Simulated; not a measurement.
## Cost against accuracy in the optics of KTaCl3 (model structure)

Settings are changed, step by step, from a base run on KTaCl3 (model structure). The structure is a model built here, which may or may not match a known phase. It was built so: All F replaced by Cl and V replaced by Ta in the Pm-3m structure of KVF3. The cell given below was relaxed beforehand with the program.

Program: an electronic-structure code. Level of theory: DFT, PBE, plane-wave PAW, default files, scalar-relativistic, independent-particle optical response without local fields. Results are calculated unless marked as measured.

### Step 1. Set-up

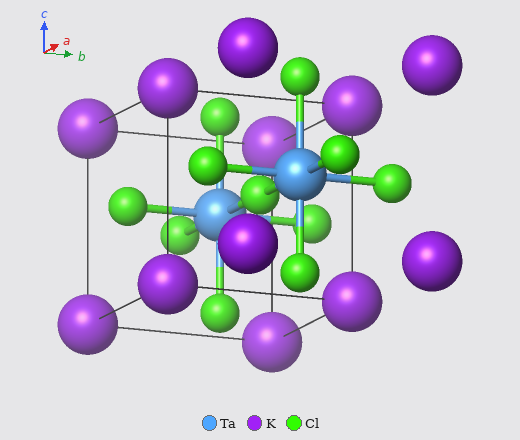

The starting structure, seen from a free direction (tantalum blue, potassium purple, chlorine green). 2×1×1 cells are drawn. Some periodic images of atoms are drawn too.

### Step 2. Spectrum

With the density converged, the vertical transitions are summed over the zone.

Input file input.yaml:

```yaml
crystal:
  lattice:
    - [4.9672513836, 0.0, 0.0]
    - [0.0, 4.9672513836, 0.0]
    - [0.0, 0.0, 4.9672513836]
  atoms:
    - { symbol: Ta, position: [0.5, 0.5, 0.5] }
    - { symbol: K, position: [0.0, 0.0, 0.0] }
    - { symbol: Cl, position: [0.5, 0.0, 0.5] }
    - { symbol: Cl, position: [0.0, 0.5, 0.5] }
    - { symbol: Cl, position: [0.5, 0.5, 0.0] }
kpoints:
  mp_grid: { grid: [6, 6, 6] }
scf:
  occupations: { method: fermi_dirac, width: 0.1 }
hamiltonian:
  xc: pbe
  pseudopotentials: { kind: paw }
output:
  optics:
    e_range: [0, 20]
    de: 0.05
    sigma: 0.15
    drude_damping: 0.1
    nscf_kmesh: { grid: [7, 7, 7] }
    bands: auto
```

On the command line:

```bash
$ dft run input.yaml --threads 2 --pin off --max-ram 5120MiB --backend cpu --events-out ev --progress --plain --runs-dir out
```

Numbers of over 12 decimals in the logs are rounded to 6 here.

The program printed:

```text
[...]
Crystal: 5 atoms, lattice volume = 122.560 Å³
Basis set: ecut = 420 eV, 2373 PW (Γ)
Bands: 27, of which v1, the nominal top of the filled ones, is band 22 counted from 1 (21 counted from 0)
[...]
Space group: Pm-3m (ITA 221), of the structure as read, at distance tolerance 5.0e-5 Å
k-points: 20 of 216
[...]
SCF 1 converged in 9 iterations: F = -14713.041556 eV  dr2 = 1.24e-12
[...]
SCF converged after 9 iterations
Free energy (F): -14713.041556 eV
[...]
Fermi energy:    8.648798 eV
[...]
(head of the table of spectra)
# intraband_term = drude
# n_periodic_directions = 3
# eps1_interband_at_0(xx yy zz xy xz yz) = 63.801371 63.801371 63.801371 0.000000 0.000000 0.000000
# eps1_interband_at_0_completed(xx yy zz) = 63.811681 63.811681 63.811681
# k_sum = mesh_cells
# eps2_relative_error = 0.0016
# drude_weight_relative_error = 0.0065
# eps1_interband_at_0_relative_error = 0.0082
# f_sum_interband_n_eff(xx yy zz) = 34.266113 34.266113 34.266113
# f_sum_interband_n_eff_momentum_only(xx yy zz) = 39.148158 39.148158 39.148158
# fermi_ev = 8.686807
# fermi_mp_grid = 7 7 7
# fermi_mp_shift = 0 0 0
# occupation_method = fermi_dirac
# smearing_width_ev = 1e-1
# drude_damping_ev = 1e-1
# drude_plasma_energy_squared_ev2(xx yy zz xy xz yz) = 18.107758 18.107758 18.107758 0.000000 0.000000 0.000000
# drude_plasma_energy_ev(xx yy zz) = 4.255321 4.255321 4.255321
# f_sum_intraband_n_eff(xx yy zz) = 1.609528 1.609528 1.609528
# f_sum_n_eff(xx yy zz) = 35.875641 35.875641 35.875641 of n_electrons = 43.000000
```

It took 2.3 min on 2 threads of AMD EPYC 7R43, shared host; peak memory 1.4 GiB.

Numbers from this step:

| Property | Result |
| --- | --- |
| main peak of the optical conductivity above 1 eV, first axis | 7.701 eV |
| centre of weight of the strongest loss peak in the window | 2.172 eV |
| Drude plasma energy, first axis | 4.255 eV |
| bands summed | 109 |
| spectra valid up to | 34.87 eV |
| program's estimate of the k-sum error in Im epsilon | 0.16 % |
| electrons in the f-sum | 35.88 |

The Im ε, any direction has structure finer than the step of the table below, so its rows give means over 1 eV, whole bins alone (the curve runs from 0.3 to 20 eV). Peaks (eV: height): 4.0: 1.01, 5.8: 4.53, 7.7: 5.61, 9.1: 4.58.

Im ε, any direction against photon energy; means over each step:

| photon energy (eV) | Im ε, any direction |
| --- | --- |
| 1 | 4.12 |
| 2 | 0.618 |
| 3 | 0.382 |
| 4 | 0.710 |
| 5 | 1.28 |
| 6 | 3.90 |
| 7 | 2.49 |
| 8 | 4.55 |
| 9 | 4.18 |
| 10 | 3.34 |
| 11 | 2.68 |
| 12 | 2.26 |
| 13 | 1.93 |
| 14 | 1.49 |
| 15 | 1.60 |
| 16 | 1.77 |
| 17 | 1.14 |
| 18 | 0.860 |
| 19 | 0.908 |

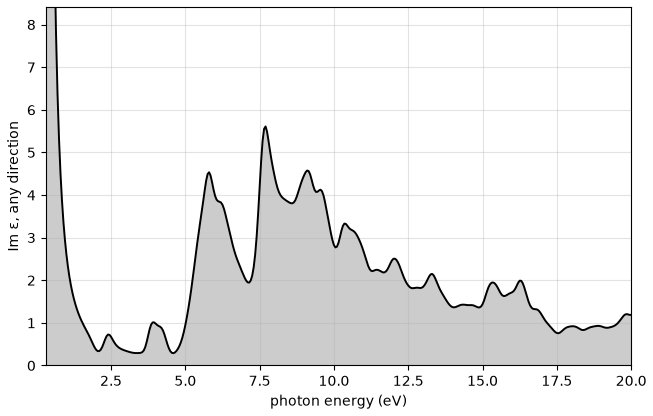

Im ε, any direction against photon energy.

### Step 3. Strain, x -1.0 %, y -1.0 %

How does the response follow a deformation of the cell?

Edit input.yaml of step 2 so:

```diff
@@ -2,4 +2,4 @@
   lattice:
-    - [4.9672513836, 0.0, 0.0]
-    - [0.0, 4.9672513836, 0.0]
+    - [4.9175788697, 0.0, 0.0]
+    - [0.0, 4.9175788697, 0.0]
     - [0.0, 0.0, 4.9672513836]
```

The program printed:

```text
[...]
Crystal: 5 atoms, lattice volume = 120.121 Å³
Basis set: ecut = 420 eV, 2341 PW (Γ)
Bands: 27, of which v1, the nominal top of the filled ones, is band 22 counted from 1 (21 counted from 0)
[...]
k-points: 40 of 216
[...]
SCF 1 converged in 9 iterations: F = -14713.032825 eV  dr2 = 2.34e-12
[...]
SCF converged after 9 iterations
Free energy (F): -14713.032825 eV
[...]
Fermi energy:    8.891008 eV
[...]
(head of the table of spectra)
# intraband_term = drude
# n_periodic_directions = 3
[...]
# eps1_interband_at_0_completed(xx yy zz) = 68.405006 68.405006 56.931668
# k_sum = mesh_cells
# eps2_relative_error = 0.0015
# drude_weight_relative_error = 0.0063
# eps1_interband_at_0_relative_error = 0.0091
# f_sum_interband_n_eff(xx yy zz) = 34.137822 34.137822 34.366280
# f_sum_interband_n_eff_momentum_only(xx yy zz) = 39.016400 39.016400 39.221579
# fermi_ev = 8.932437
# fermi_mp_grid = 7 7 7
# fermi_mp_shift = 0 0 0
# occupation_method = fermi_dirac
# smearing_width_ev = 1e-1
# drude_damping_ev = 1e-1
[...]
# drude_plasma_energy_ev(xx yy zz) = 4.464836 4.464836 4.142555
# f_sum_intraband_n_eff(xx yy zz) = 1.736662 1.736662 1.494999
# f_sum_n_eff(xx yy zz) = 35.874484 35.874484 35.861279 of n_electrons = 43.000000
```

The job ended after 13 min (2 threads; peak memory 1.6 GiB).

Numbers from this step:

* main peak of the optical conductivity above 1 eV, first axis: 7.817 eV
* centre of weight of the strongest loss peak in the window: 2.246 eV
* Drude plasma energy, first axis: 4.465 eV
* bands summed: 107
* spectra valid up to: 34.84 eV
* program's estimate of the k-sum error in Im epsilon: 0.15 %
* electrons in the f-sum: 35.87

The atoms keep their fractional positions in the strained cell; they aren't relaxed.

The conductivity's main peak above 1 eV goes from 7.70 to 7.82 eV, the Drude plasma energy along the first axis goes from 4.26 to 4.46 eV and the centre of weight of the strongest loss peak goes from 2.17 to 2.25 eV, at 5.4 times the base run's time.

### Step 4. Functional LDA

The cell stays as it is, so only the potential changes with the functional.

This step: DFT, LDA, plane-wave PAW, default files, scalar-relativistic, independent-particle optical response without local fields.

Edit input.yaml of step 3 so:

```diff
@@ -2,4 +2,4 @@
   lattice:
-    - [4.9175788697, 0.0, 0.0]
-    - [0.0, 4.9175788697, 0.0]
+    - [4.9672513836, 0.0, 0.0]
+    - [0.0, 4.9672513836, 0.0]
     - [0.0, 0.0, 4.9672513836]
@@ -16,3 +16,3 @@
 hamiltonian:
-  xc: pbe
+  xc: lda
   pseudopotentials: { kind: paw }
```

The program printed:

```text
[...]
Crystal: 5 atoms, lattice volume = 122.560 Å³
Basis set: ecut = 420 eV, 2373 PW (Γ)
Bands: 27, of which v1, the nominal top of the filled ones, is band 22 counted from 1 (21 counted from 0)
[...]
k-points: 20 of 216
[...]
SCF 1 converged in 9 iterations: F = -14315.886663 eV  dr2 = 7.70e-12
[...]
SCF converged after 9 iterations
Free energy (F): -14315.886663 eV
[...]
Fermi energy:    8.264685 eV
[...]
(head of the table of spectra)
# intraband_term = drude
# n_periodic_directions = 3
[...]
# eps1_interband_at_0_completed(xx yy zz) = 65.141086 65.141086 65.141086
# k_sum = mesh_cells
# eps2_relative_error = 0.0018
# drude_weight_relative_error = 0.0059
# eps1_interband_at_0_relative_error = 0.0087
# f_sum_interband_n_eff(xx yy zz) = 34.193024 34.193024 34.193024
# f_sum_interband_n_eff_momentum_only(xx yy zz) = 39.291917 39.291917 39.291917
# fermi_ev = 8.304632
# fermi_mp_grid = 7 7 7
# fermi_mp_shift = 0 0 0
# occupation_method = fermi_dirac
# smearing_width_ev = 1e-1
# drude_damping_ev = 1e-1
[...]
# drude_plasma_energy_ev(xx yy zz) = 4.277531 4.277531 4.277531
# f_sum_intraband_n_eff(xx yy zz) = 1.626373 1.626373 1.626373
# f_sum_n_eff(xx yy zz) = 35.819397 35.819397 35.819397 of n_electrons = 43.000000
```

Elapsed: 2.3 min, on 2 threads; peak memory 1.4 GiB; 2.5 min of CPU time.

Read-outs, printed or worked out from the files:

```
main peak of the optical conductivity above 1 eV, first axis : 7.521 eV
Drude plasma energy, first axis                              : 4.278 eV
bands summed                                                 : 109
spectra valid up to                                          : 34.66 eV
program's estimate of the k-sum error in Im epsilon          : 0.18 %
electrons in the f-sum                                       : 35.82
```

The Im ε has structure finer than the step of the table below, so its rows give means over 1 eV, whole bins alone (the curve runs from 0.3 to 20 eV). Peaks (eV: height): base run 4.0: 1.01, 5.8: 4.53, 7.7: 5.61, 9.1: 4.58; functional LDA 3.8: 1.21, 5.7: 5.43, 7.5: 6.00.

The runs together. Table of Im ε by photon energy; means over each step:

```csv
photon energy (eV),base run,functional LDA
1,4.12,4.36
2,0.618,0.784
3,0.382,0.416
4,0.710,0.784
5,1.28,1.82
6,3.90,4.12
7,2.49,2.99
8,4.55,4.69
9,4.18,4.37
10,3.34,3.14
11,2.68,2.53
12,2.26,2.15
13,1.93,1.88
14,1.49,1.40
15,1.60,1.59
16,1.77,1.70
17,1.14,1.05
18,0.860,1.01
19,0.908,0.960
```

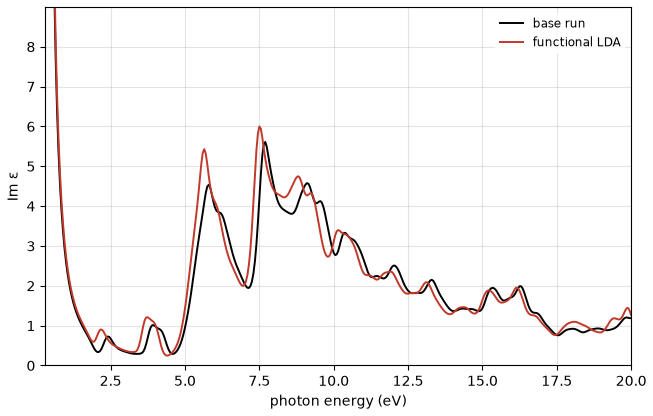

Im ε, plotted against photon energy.

The conductivity's main peak above 1 eV goes from 7.70 to 7.52 eV and the Drude plasma energy along the first axis goes from 4.26 to 4.28 eV, at about the same cost.

### Step 5. Spin-orbit coupling

Spin-orbit coupling splits p, d and f bands, most on heavy atoms, and doubles the states to solve for.

This step: DFT, PBE, plane-wave PAW, default files, with spin-orbit coupling, independent-particle optical response without local fields.

input.yaml, the sections that differ from step 4:

```yaml
hamiltonian:
  xc: pbe
  pseudopotentials: { kind: paw_fr }
magnetization:
  noncollinear: true
  spin_orbit: true
output:
  optics:
    e_range: [0, 15]
    de: 0.05
    sigma: 0.15
    drude_damping: 0.1
    nscf_kmesh: { grid: [7, 7, 7] }
    bands: { spectra_wanted_up_to: 15 }
# crystal, kpoints, scf: as in step 4
```

The program printed:

```text
[...]
Crystal: 5 atoms, lattice volume = 122.560 Å³
Basis set: ecut = 420 eV, 2373 PW (Γ)
Bands: 54, of which v1, the nominal top of the filled ones, is band 43 counted from 1 (42 counted from 0)
[...]
k-points: 20 of 216
[...]
SCF 1 converged in 13 iterations: F = -14735.699886 eV  dr2 = 3.94e-13
[...]
SCF converged after 13 iterations
Magnetization: |M| = 0.0000 μB,  M = (+0.0000, +0.0000, +0.0000) μB
[...]
Free energy (F): -14735.699886 eV
[...]
Fermi energy:    8.667630 eV
[...]
(head of the table of spectra)
# intraband_term = drude
# n_periodic_directions = 3
[...]
# eps1_interband_at_0_completed(xx yy zz) = 46.566068 46.566068 46.566068
# k_sum = mesh_cells
# eps2_relative_error = 0.0017
# drude_weight_relative_error = 0.0027
# eps1_interband_at_0_relative_error = 0.0055
# f_sum_interband_n_eff(xx yy zz) = 33.143128 33.143128 33.143128
# f_sum_interband_n_eff_momentum_only(xx yy zz) = 38.165508 38.165508 38.165508
# fermi_ev = 8.689300
# fermi_mp_grid = 7 7 7
# fermi_mp_shift = 0 0 0
# occupation_method = fermi_dirac
# smearing_width_ev = 1e-1
# drude_damping_ev = 1e-1
[...]
# drude_plasma_energy_ev(xx yy zz) = 3.956474 3.956474 3.956474
# f_sum_intraband_n_eff(xx yy zz) = 1.391395 1.391395 1.391395
# f_sum_n_eff(xx yy zz) = 34.534523 34.534523 34.534523 of n_electrons = 43.000000
```

Run time: 16 min. Hardware: 2 threads; peak memory 2.3 GiB; 16 min of CPU time.

Numbers from this step:

| Quantity | Value |
| --- | --- |
| main peak of the optical conductivity above 1 eV, first axis | 7.774 eV |
| centre of weight of the strongest loss peak in the window | 2.235 eV |
| Drude plasma energy, first axis | 3.956 eV |
| bands summed | 152 |
| spectra valid up to | 23.26 eV |
| program's estimate of the k-sum error in Im epsilon | 0.17 % |
| electrons in the f-sum | 34.53 |

The runs together. Im ε against photon energy; read off at these points:

| photon energy (eV) | base run | spin-orbit coupling |
| --- | --- | --- |
| 1.0 | 2.61 | 3.96 |
| 2.0 | 0.370 | 0.618 |
| 3.0 | 0.344 | 0.389 |
| 4.0 | 0.984 | 0.938 |
| 5.0 | 0.948 | 0.971 |
| 5.8 | 4.53 | 4.11 |
| 6.0 | 3.98 | 3.85 |
| 7.0 | 2.06 | 2.30 |
| 7.7 | 5.61 | 5.34 |
| 7.8 | 5.27 | 5.49 |
| 8.0 | 4.46 | 4.62 |
| 9.0 | 4.47 | 4.47 |
| 10.0 | 2.83 | 2.85 |
| 10.4 | 3.32 | 3.33 |
| 11.0 | 2.67 | 2.67 |
| 12.0 | 2.50 | 2.47 |
| 13.0 | 1.85 | 1.87 |
| 14.0 | 1.37 | 1.36 |
| 15.0 | 1.44 | 1.42 |
| 16.0 | 1.72 | - |
| 16.2 | 1.94 | - |
| 17.0 | 1.18 | - |
| 18.0 | 0.921 | - |
| 19.0 | 0.917 | - |
| 20.0 | 1.19 | - |

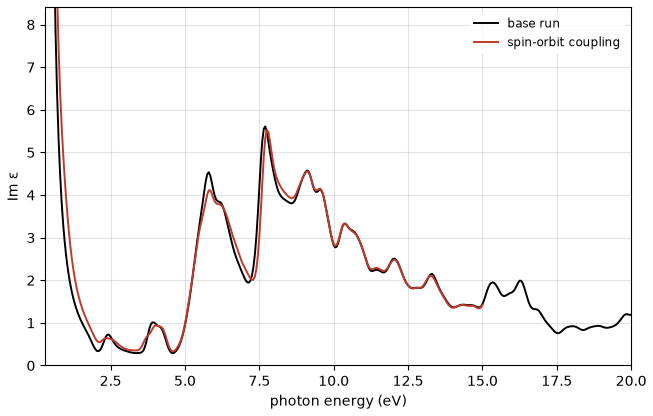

Im ε, plotted against photon energy.

The conductivity's main peak above 1 eV goes from 7.70 to 7.77 eV, the Drude plasma energy along the first axis goes from 4.26 to 3.96 eV and the centre of weight of the strongest loss peak goes from 2.17 to 2.24 eV, at 7.0 times the base run's time.

### Step 6. Bands for a narrow window

Transitions reach only as high as the empty bands summed, and the bands left out also lower the static response.

This step: DFT, PBE, plane-wave PAW, default files, scalar-relativistic, independent-particle optical response without local fields.

input.yaml, the sections that differ from step 5:

```yaml
hamiltonian:
  xc: pbe
  pseudopotentials: { kind: paw }
output:
  optics:
    e_range: [0, 20]
    de: 0.05
    sigma: 0.15
    drude_damping: 0.1
    nscf_kmesh: { grid: [7, 7, 7] }
    bands: { spectra_wanted_up_to: 5 }
# crystal, kpoints, scf: as in step 5
# magnetization: removed
```

The program printed:

```text
[...]
Crystal: 5 atoms, lattice volume = 122.560 Å³
Basis set: ecut = 420 eV, 2373 PW (Γ)
Bands: 27, of which v1, the nominal top of the filled ones, is band 22 counted from 1 (21 counted from 0)
[...]
k-points: 20 of 216
[...]
SCF 1 converged in 9 iterations: F = -14713.041556 eV  dr2 = 1.24e-12
[...]
SCF converged after 9 iterations
Free energy (F): -14713.041556 eV
[...]
Fermi energy:    8.648798 eV
[...]
(head of the table of spectra)
# intraband_term = drude
# n_periodic_directions = 3
[...]
# eps1_interband_at_0_completed(xx yy zz) = 63.866308 63.866308 63.866308
# k_sum = mesh_cells
# eps2_relative_error = 0.0025
# drude_weight_relative_error = 0.0102
# eps1_interband_at_0_relative_error = 0.0106
# f_sum_interband_n_eff(xx yy zz) = 25.964593 25.964593 25.964593
# f_sum_interband_n_eff_momentum_only(xx yy zz) = 28.875341 28.875341 28.875341
# fermi_ev = 8.687121
# fermi_mp_grid = 7 7 7
# fermi_mp_shift = 0 0 0
# occupation_method = fermi_dirac
# smearing_width_ev = 1e-1
# drude_damping_ev = 1e-1
[...]
# drude_plasma_energy_ev(xx yy zz) = 4.255297 4.255297 4.255297
# f_sum_intraband_n_eff(xx yy zz) = 1.609510 1.609510 1.609510
# f_sum_n_eff(xx yy zz) = 27.574103 27.574103 27.574103 of n_electrons = 43.000000
```

Run time: 35 s. Hardware: 2 threads; peak memory 0.83 GiB; 69 s of CPU time.

Numbers from this step:

```
main peak of the optical conductivity above 1 eV, first axis : 7.701 eV
centre of weight of the strongest loss peak in the window    : 2.217 eV
Drude plasma energy, first axis                              : 4.255 eV
bands summed                                                 : 42
spectra valid up to                                          : 8.225 eV
program's estimate of the k-sum error in Im epsilon          : 0.25 %
electrons in the f-sum                                       : 27.57
```

The runs together. The Im ε by photon energy; read off at these points:

| photon energy (eV) | base run | bands for a narrow window |
| --- | --- | --- |
| 1.0 | 2.61 | 2.61 |
| 2.0 | 0.370 | 0.370 |
| 3.0 | 0.344 | 0.344 |
| 4.0 | 0.984 | 0.986 |
| 5.0 | 0.948 | 0.947 |
| 5.8 | 4.53 | 4.54 |
| 6.0 | 3.98 | 3.99 |
| 7.0 | 2.06 | 2.06 |
| 7.7 | 5.61 | 5.61 |
| 8.0 | 4.46 | 4.46 |
| 9.0 | 4.47 | - |
| 10.0 | 2.83 | - |
| 10.4 | 3.32 | - |
| 11.0 | 2.67 | - |
| 12.0 | 2.50 | - |
| 13.0 | 1.85 | - |
| 14.0 | 1.37 | - |
| 15.0 | 1.44 | - |
| 16.0 | 1.72 | - |
| 16.2 | 1.94 | - |
| 17.0 | 1.18 | - |
| 18.0 | 0.921 | - |
| 19.0 | 0.917 | - |
| 20.0 | 1.19 | - |

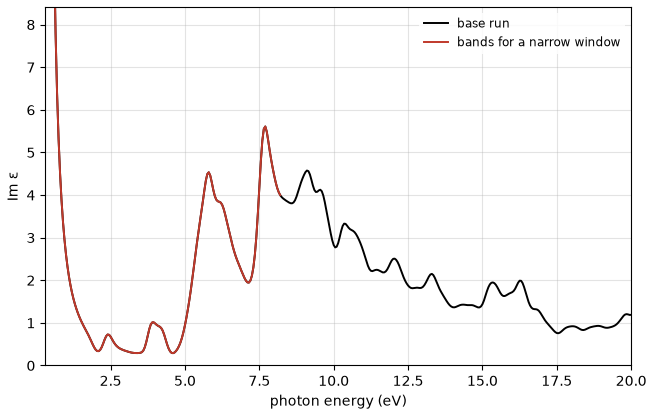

Im ε, plotted against photon energy.

The Drude plasma energy along the first axis stays at 4.26 eV and the centre of weight of the strongest loss peak goes from 2.17 to 2.22 eV, in 25 % of the base run's time.

(Continued in part 2 of 2.)

[Logs are printed without paths, hosts, clocks, repeated set-up lines and the standing remarks that a program may print on its own settings, such as how far it seeks lower states.]

[Hosts, paths, dates, database ids (printed as entryN), source tags and the programs' standing remarks are cut or masked in the printed files.]
